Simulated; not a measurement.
# The self-interstitial H_i (4-fold void) in MgH2 (P4_2/mnm) at charge +1, part 2 of 2

One charge state (+1) of a self-interstitial in MgH2 (P4_2/mnm), run in a cell of 72 host atoms with 1 H put in.

Plane-wave PAW DFT, PBEsol; relaxation and single points of a defect supercell at fixed charge in a uniform background.

So far. Step 2 (Relaxation, PBEsol): Among the atoms that came to bonding distance: H36–H73 0.79 Å (from 1.79).

## 3. Single point on the relaxed structure

Level of this step: plane-wave PAW DFT, PBEsol; single point of a charged defect supercell on the structure relaxed with PBEsol.

This run also reports how far each state near the gap is spread.

qp1.point/input.yaml reads:

```yaml
crystal:
  checkpoint: "../qp1.relax_smeared.run"
  host: checkpoint
total_charge: 1
basis:
  ecutwfc: 420
  xc_grid: 2
hamiltonian:
  xc: pbesol
kpoints:
  mp_grid: { grid: [1, 1, 1] }
scf:
  occupations: { method: fermi_dirac, width: 0.01 }
  max_iter: 100
output:
  forces: true
  eigenvalues: true
  charged_corrections:
    epsilon: [4.16, 4.16, 4.21]
    static_epsilon: [11.89, 11.89, 8.5]
    defect_position: [0.25, 0.0, 0.75]
  eigenstates: { localisation: true }
  populations: true
  band_densities: [{ bands: [v1, v1] }, { bands: [c1, c1] }]
  write_density: true
  write_potential: true
  volumetric_format: npy
checkpoint:
  read: "../qp1.relax_smeared.run"
  write: "../qp1.point.run"
  compress: false
  write_wavefunctions: false
  write_every: 100000
```

Launch:

```console
$ dft run input.yaml --threads 4 --pin off --max-ram 7536MiB --backend cpu --events-out ev --progress --plain --runs-dir out
```

Numbers of over 12 decimals in the logs are rounded to 6 here.

Output:

```text
[...]
crystal.checkpoint: the structure is that of <dir>, a `relax` run, at its step 13: its result, under pbesol at a charge of 1 e; 73 atoms read, 0 with a starting moment; crystal.structure_sha256 for this input is
[...]
Crystal: 73 atoms, lattice volume = 723.489 Å³
Basis set: ecut = 420 eV, 14111 PW (Γ), exchange–correlation on 120×120×128 points (8 copies of the dense FFT grid, shifted against one another)
Bands: 217, of which v1, the nominal top of the filled ones, is band 144 counted from 1 (143 counted from 0)
Symmetry: 1 space group operations
[...]
k-points: 1
[...]
SCF iter   1: F=—  HF=-46671.098734 eV  |F-HF|=—  |Δ(HF+E_count)|=         —  Δρ=5.36e-7  dr2=1.96e-9  ethr=2.14e-12  ⟨swp⟩=4.0  Hψ=511  notcnv=0
[...]
SCF iter   2: F=-46671.098734 eV  HF=-46671.098734 eV  |F-HF|=5.17e-10  |Δ(HF+E_count)|=  4.44e-10  Δρ=2.91e-7  dr2=6.77e-10  ethr=1.00e-12  ⟨swp⟩=5.0  Hψ=701  notcnv=0
SCF 1 converged in 2 iterations: F = -46671.098734 eV  dr2 = 6.77e-10
[...]
SCF converged after 2 iterations
Free energy (F): -46671.098734 eV
[...]
Internal energy: -46671.098734 eV  (E = F + TS)
E sigma→0 (E₀):  -46671.098734 eV
Fermi energy:    3.920443 eV
[...]
--- Forces (eV/Å), atoms counted from 1 ---
  atom   1  Mg     0.00245560     0.00084415     0.00003835
  atom   2  Mg     0.00102784    -0.00024261    -0.00029472
  [... 10 atoms left out ...]
  atom  13  Mg     0.00033961     0.00221389     0.00124655
  atom  14  Mg     0.00120033    -0.00045699     0.00017617
  [... 1 atom left out ...]
  atom  16  H     -0.00249784    -0.00304953    -0.00063647
  atom  17  H      0.00131953    -0.00297720     0.00130698
  [... 3 atoms left out ...]
  atom  21  H     -0.00308680     0.00183958    -0.00154008
  [... 9 atoms left out ...]
  atom  31  Mg     0.00183791     0.00056006    -0.00078610
  [... 1 atom left out ...]
  atom  33  H     -0.00248599     0.00333830     0.00206236
  [... 2 atoms left out ...]
  atom  36  H      0.00465903     0.00476956    -0.00077563
  [... 13 atoms left out ...]
  atom  50  Mg     0.00253560    -0.00089176    -0.00115564
  [... 22 atoms left out ...]
  atom  73  H     -0.00217335    -0.00395224    -0.00006111
  max |Σ_I F_I| component: 2.69e-6 eV/Å
[...]
F Makov-Payne    = n/a  (the rows are of the electrons' constant alone; dft place-levels tells what screens the charge)
[...]
--- Band table (eV) ---
[...]
--- Löwdin populations: 73 sites ---
  site symbol       q [e]
     0     Mg      8.5631
     1     Mg      8.5684
  [... 10 atoms left out ...]
    12     Mg      8.5660
    13     Mg      8.5684
  [... 1 atom left out ...]
    15      H      1.6744
    16      H      1.6652
  [... 3 atoms left out ...]
    20      H      1.6720
  [... 9 atoms left out ...]
    30     Mg      8.5652
  [... 1 atom left out ...]
    32      H      1.6720
  [... 2 atoms left out ...]
    35      H      1.0084
  [... 13 atoms left out ...]
    49     Mg      8.5623
  [... 22 atoms left out ...]
    72      H      1.0095
  spilling = 0.006708 (of n_electrons = 288.000000)
--- Band densities, each state counted as filled ---
  window                                       electrons  max residual (eV)  cut levels
  bands: [v1, v1]                               2.000000             1.6e-9           0
  bands: [c1, c1]                               2.000000             1.7e-5           0
```

Run time: 2.4 s. Hardware: 4 threads of Arm Neoverse V2, shared host; peak memory 0.77 GiB.

From eigenstates.tsv, first k-point; energies on the run's zero. The participation number counts the atoms that a state is spread over, of 73; bands count from 0.

```tsv
spin	band	energy (eV)	occupation	participation	largest share on	share
both	138	1.626	2.00	20.6	H24	0.10
both	139	1.636	2.00	14.1	H63	0.15
both	140	1.675	2.00	17.4	H33	0.08
both	141	1.691	2.00	19.3	H72	0.10
both	142	1.708	2.00	17.7	H66	0.09
both	143	1.718	2.00	19.1	H45	0.07
both	144	6.119	0.00	24.0	H36	0.12
both	145	6.685	0.00	32.5	H52	0.08
both	146	6.797	0.00	40.3	H36	0.06
both	147	6.826	0.00	34.6	Mg2	0.08
both	148	6.956	0.00	52.4	H45	0.04
```

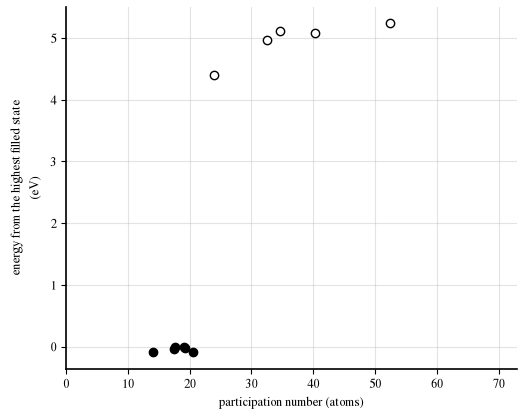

States next to the filling edge at the first k-point: energy against spread. Filled marks are occupied, open marks empty.

Under PBEsol at the zone centre alone, the highest filled state is spread over 19 of 73 atoms, and the lowest empty one, 4.40 eV above it, is spread over 24 of 73 atoms.

Valence electrons by atom (Löwdin), nearest atoms first, with the excess over far atoms of the same element, which can also hold differences between inequivalent host sites (the log counts sites from 0):

```tsv
atom	distance from the centre (Å)	electrons	excess
H73	1.42	1.010	-0.664
H33	1.73	1.672	-0.001
H17	1.74	1.665	-0.008
H16	1.82	1.674	0.001
H36	2.11	1.008	-0.665
Mg13	2.38	8.566	0.007
Mg50	2.38	8.562	0.003
Mg31	2.59	8.565	0.006
```

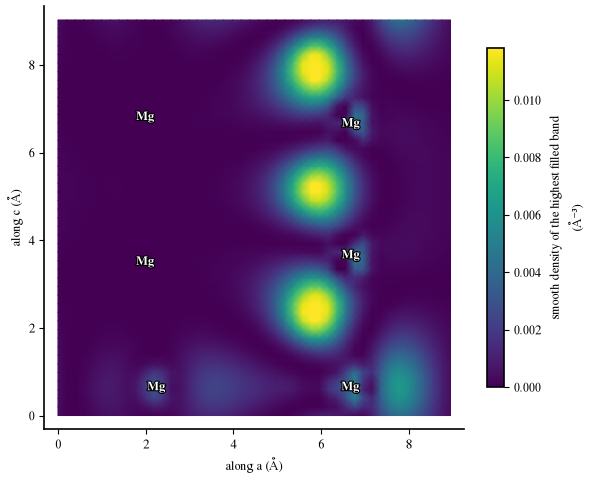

Smooth density of the highest filled band in the ac plane at fractional y = 0.000, through the centre, with atoms of Mg within 0.45 Å of it.

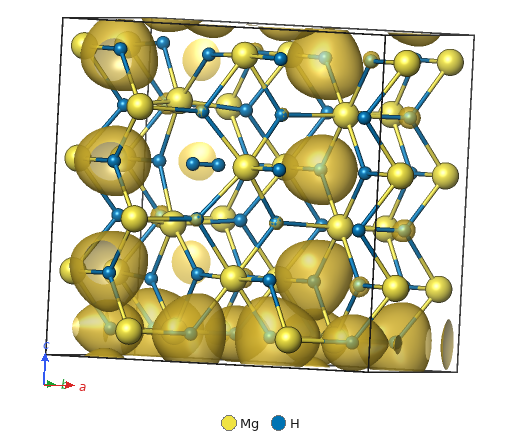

Surface of smooth density of the highest filled band = 0.0077 Å⁻³, which holds about 70 % of the integral of its size.

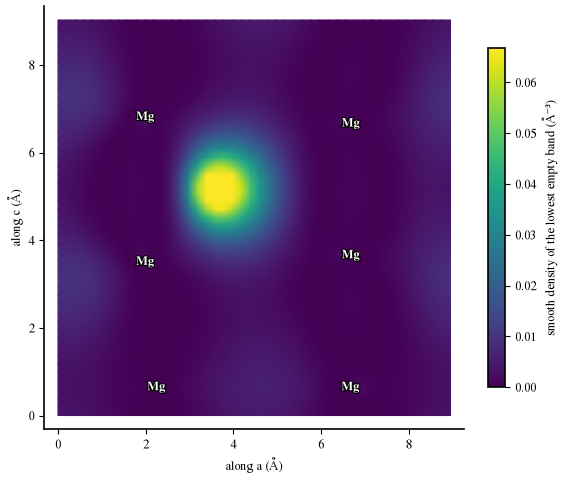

Smooth density of the lowest empty band in the ac plane at fractional y = 0.000, through the centre, with atoms of Mg within 0.45 Å of it.

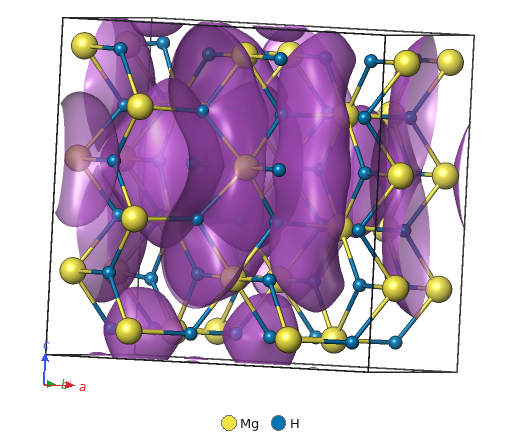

Surface of smooth density of the lowest empty band = 0.0036 Å⁻³, which holds about 70 % of the integral of its size.

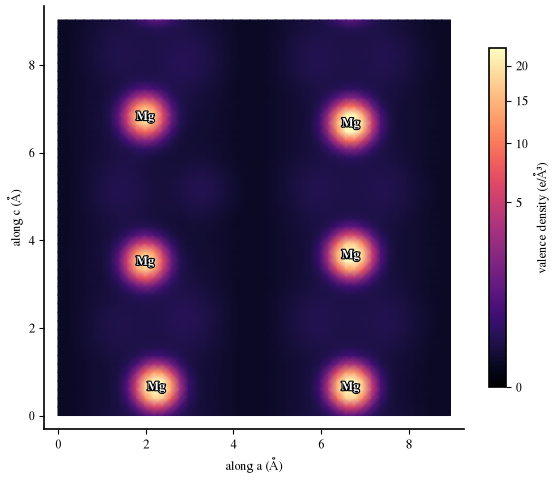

Valence density in the ac plane at fractional y = 0.000, through the centre, with atoms of Mg within 0.45 Å of it. It is the smooth field of the valence electrons, not physical close to the nuclei. The colour scale is stretched toward low values.

## 4. A variation

The first relaxation is repeated from another random start, with a change in its input.

qp1.try0/input.yaml reads:

```yaml
crystal:
  lattice:
    - [4.47718515, 0.0, 0.0]
    - [0.0, 4.47718515, 0.0]
    - [0.0, 0.0, 3.0077407]
  atoms:
    - { symbol: Mg, position: [0.5, 0.5, 0.5] }
    - { symbol: Mg, position: [0.0, 0.0, 0.0] }
    - { symbol: H, position: [0.69554375, 0.69554375, 0.0] }
    - { symbol: H, position: [0.80445625, 0.19554375, 0.5] }
    - { symbol: H, position: [0.30445625, 0.30445625, 0.0] }
    - { symbol: H, position: [0.19554375, 0.80445625, 0.5] }
  supercell: [2, 2, 3]
  defects: [{ interstitial: { symbol: H, position: [0.25, 0.0, 0.75] } }]
total_charge: 1
basis:
  ecutwfc: 420
  xc_grid: 2
hamiltonian:
  xc: pbesol
kpoints:
  mp_grid: { grid: [1, 1, 1] }
scf:
  occupations: { method: fermi_dirac, width: 0.01 }
  max_iter: 100
output:
  forces: true
  charged_corrections:
    epsilon: [4.16, 4.16, 4.21]
    static_epsilon: [11.89, 11.89, 8.5]
    defect_position: [0.25, 0.0, 0.75]
relax:
  f_tol: 0.2
  max_steps: 40
  random_displacement: { amplitude: 0.05, seed: 9267 }
```

Output:

```text
[...]
Crystal: 73 atoms, lattice volume = 723.489 Å³
Basis set: ecut = 420 eV, 14111 PW (Γ), exchange–correlation on 120×120×128 points (8 copies of the dense FFT grid, shifted against one another)
Bands: 217, of which v1, the nominal top of the filled ones, is band 144 counted from 1 (143 counted from 0)
Symmetry: 1 space group operations
k-points: 1
[...]
SCF iter   1: F=—  HF=-46669.187117 eV  |F-HF|=—  |Δ(HF+E_count)|=         —  Δρ=1.24e-2  dr2=1.84e0  ethr=1.77e-3  ⟨swp⟩=6.0  Hψ=989  notcnv=0  defer=26
[...]
SCF iter   6: F=-46668.509942 eV  HF=-46668.509941 eV  |F-HF|=5.96e-7  |Δ(HF+E_count)|=   4.73e-6  Δρ=1.47e-5  dr2=1.75e-6  ethr=1.70e-8  ⟨swp⟩=2.0  Hψ=480  notcnv=0
SCF 1 converged in 6 iterations: F = -46668.509942 eV  dr2 = 1.75e-6
[...]
relax step   1: F+E_penalty+E_count = -46668.50994194 eV  Δ(F+E_penalty+E_count) = +0.000e0 eV  max|allowed force component| = 1.033e0 eV/Å  Δτ_max = 0.0000 Å  (6 SCF iters, dr2 threshold 1.00e-4 eV, accepted)
[...]
relax step   2: F+E_penalty+E_count = -46669.55770692 eV  Δ(F+E_penalty+E_count) = -1.048e0 eV  max|allowed force component| = 6.534e-1 eV/Å  Δτ_max = 0.1949 Å  (5 SCF iters, dr2 threshold 6.67e-5 eV, accepted)
[...]
relax step   5: F+E_penalty+E_count = -46670.22060578 eV  Δ(F+E_penalty+E_count) = +1.218e-1 eV  max|allowed force component| = 3.266e0 eV/Å  Δτ_max = 0.1951 Å  (4 SCF iters, dr2 threshold 1.00e-4 eV, rejected (line search))
[...]
atom  14  Mg    -0.00110409    -0.01367331     0.00980192
  [... 1 atom left out ...]
  atom  16  H      0.09681009     0.08531286     0.00220153
  atom  17  H      0.00510953     0.00402315    -0.00138260
  [... 3 atoms left out ...]
  atom  21  H     -0.00441115    -0.00106185     0.00081742
  [... 9 atoms left out ...]
  atom  31  Mg    -0.00538270     0.00908270    -0.00799379
  [... 1 atom left out ...]
  atom  33  H      0.00724469     0.00999527     0.01113607
  [... 2 atoms left out ...]
  atom  36  H     -0.00288884    -0.00025525     0.00274584
  [... 13 atoms left out ...]
  atom  50  Mg     0.02337451    -0.03455308    -0.03911387
  [... 22 atoms left out ...]
  atom  73  H     -0.08246590    -0.08112316     0.01147995
  max |Σ_I F_I| component: 4.04e-5 eV/Å
[...]
--- Band table (eV) ---
[...]
--- Relaxed structure (13 steps of the walk, 12 accepted, 0 SCFs on fresh bases) ---
  F+E_penalty+E_count = -46671.09618059 eV   max|allowed force component| = 9.681e-2 eV/Å
  atoms:
    - { symbol: Mg, position: [0.251383, 0.245389, 0.163473] }
    - { symbol: Mg, position: [-0.002188, -0.001153, -0.001329] }
    [... 10 atoms left out ...]
    - { symbol: Mg, position: [0.222610, 0.274852, 0.832249] }
    - { symbol: Mg, position: [-0.002407, -0.001131, 0.665412] }
    [... 1 atom left out ...]
    - { symbol: H, position: [0.422269, 0.130253, 0.829813] }
    - { symbol: H, position: [0.154703, 0.149418, 0.672621] }
    [... 3 atoms left out ...]
    - { symbol: H, position: [0.346837, 0.852490, -0.005092] }
    [... 9 atoms left out ...]
    - { symbol: Mg, position: [0.245579, 0.746025, 0.832068] }
    [... 1 atom left out ...]
    - { symbol: H, position: [0.346827, 0.851901, 0.668775] }
    [... 2 atoms left out ...]
    - { symbol: H, position: [0.095175, 0.900924, 0.831888] }
    [... 13 atoms left out ...]
    - { symbol: Mg, position: [0.520484, -0.024323, 0.649530] }
    [... 22 atoms left out ...]
    - { symbol: H, position: [0.360700, 0.068491, 0.829052] }
[key lines of the parts left out:]
SCF converged after 3 iterations
Free energy (F): -46671.096181 eV
Fermi energy:    3.915695 eV
```

Wall time 25 s (4 threads); peak memory 0.79 GiB; 91 s of CPU time.

What was changed: loose forces. The energy moves by 2.6 meV alone, so this change doesn't matter here.

From the caveats of place-levels on the PBEsol run of this state at the zone centre alone, each cut to its opening words:

- charge +1: it parts from the run at its places by a charge that spreads by about 2.2 Å along one vector (1.6 Å or more is wide), by the spins about the atoms, where the [...]
- charge +1: its only k-point is the zone centre, where a defect's energies can be off by tenths of an eV or more
- charge +1: its displacements don't fall off away from the defect: farther atoms stand 0.043 Å off the host's places

## 5. What came out

- charge: +1
- total moment: none, the run has no spin polarisation
- energy gained in the first finished relaxation of this state as set up: 2.73 eV, from the start as set up
- largest displacement from the places given at the start: 1.41 Å
- neighbours of H73: H 0.79, Mg 2.23, Mg 2.33, Mg 2.34, H 2.45, H 2.45, H 2.46, H 2.46 Å
- highest filled state at the first k-point: spread over 19 of 73 atoms
- lowest empty state at the first k-point: 4.40 eV above it, spread over 24 of 73 atoms

**Reading.** At charge +1 the cell relaxes by 2.73 eV from its start (a figure that depends in part on that start) in its first finished relaxation; after the last one (PBEsol) atoms stand up to 1.41 Å from the places given at the start; at the first k-point the highest filled state is spread over 19 of 73 atoms and the lowest empty one lies 4.40 eV above it. place-levels (PBEsol) holds charge +1 at 0 μB, and puts (+1/−1) at 2.45 eV above the valence top, with a gap of 3.47 eV. The energy fell by 2.727 eV from the randomly displaced start; against the sites as typed, H73 ends farthest off, by 1.41 Å, once the mean shift is taken out. H73 ends 1.42 Å from where it was put, so the defect's name tells the start alone. Against a neutral run at the same places, place-levels reads the difference in charge as wide (2.17 Å where it is widest against the cell, wide from 1.55 Å); the carrier so read can be that of either run. Limits: sampling at the zone centre alone can move energies of charged and open-shell states by tenths of an eV or more in cells of this size; the images are only 9.0 Å apart; PBEsol makes the gap too small and tends to spread out bound carriers.

[Logs are printed without paths, hosts, clocks, repeated set-up lines and the standing remarks that a program may print on its own settings, such as how far it seeks lower states.]

[Hosts, paths, dates, database ids (printed as entryN), source tags and the programs' standing remarks are cut or masked in the printed files.]

[A defect's name tells the site on which it was built; relaxed atoms can leave that site.]

[For some hosts the program warned that the k-mesh of the response run may be too coarse for force constants and the static dielectric constant; such warnings are not shown here.]
